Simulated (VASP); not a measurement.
# GeI₂ and PbI₂ side by side

GeI₂ and PbI₂ in single layers of one structure, both computed with r²SCAN in VASP. They differ in one element alone, Ge and Pb, which stand in one column of the periodic table. Each panel has its zero at its own valence-band top.

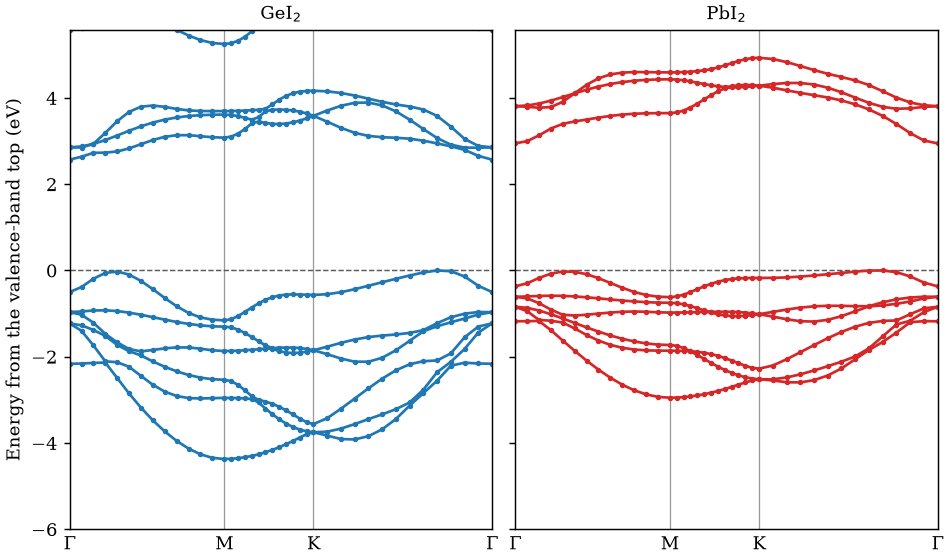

```
compound  a (Å)  gap on the path (eV)      kind                                     valence top  conduction bottom
    GeI₂   4.13                  2.57  indirect  between Γ and K (about 31 % of the way from Γ)                  Γ
    PbI₂   4.56                  2.95  indirect  between Γ and K (about 31 % of the way from Γ)                  Γ
```

From GeI₂ to PbI₂ the gap rises, from 2.57 to 2.95 eV. Both gaps are indirect on this path. Spin–orbit coupling is left out, which matters most for the heaviest of them.

What the underlying runs cost (VASP, 3 atoms, k-mesh 9×9×1), on shared hosts:

| run | level | formula | cutoff | hardware | wall time |
| --- | --- | --- | --- | --- | --- |
| SCF, bands and DOS | r2SCAN | GeI2 | 300 eV | 2 MPI ranks of Intel Xeon 6975P-C (Granite Rapids) | 52 s |
| SCF and bands | r2SCAN+rVV10 | PbI2 | 350 eV | 4 MPI ranks of Intel Xeon Platinum 8259CL at 2.50GHz (Skylake/Cascade Lake) | 2.9 min |
